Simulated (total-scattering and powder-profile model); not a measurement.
# A simulated diffractometer scan of CaRhO₃

CaRhO₃ (space group Cmcm, No. 63), a = 3.113 Å, b = 9.802 Å and c = 7.298 Å (computed by DFT). The scan is simulated, not measured: kinematic lines for Mo Kα₁ and Kα₂ radiation, an instrument's peak width, crystallites of 200 nm, a background and counting noise.

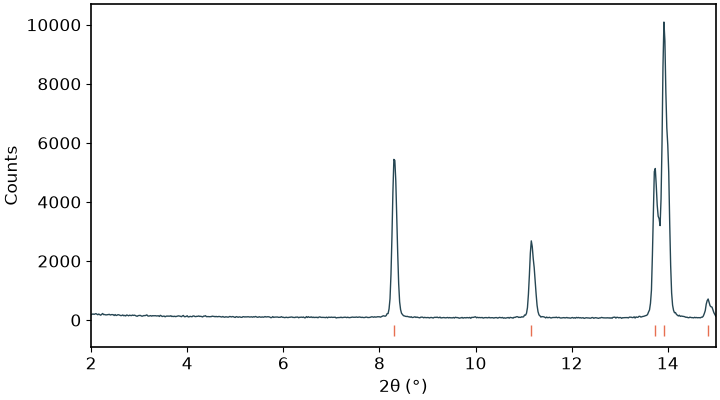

The ticks mark the lines that reach 0.4 % of the strongest; all five that reach 3 % of the strongest form maxima of their own. The highest peak, at 13.92°, is (022) with d = 2.927 Å. Kα₂ sets a second peak of half the height beside each line, 0.08° higher for (022) at 13.9°, where a line is 0.09° wide.
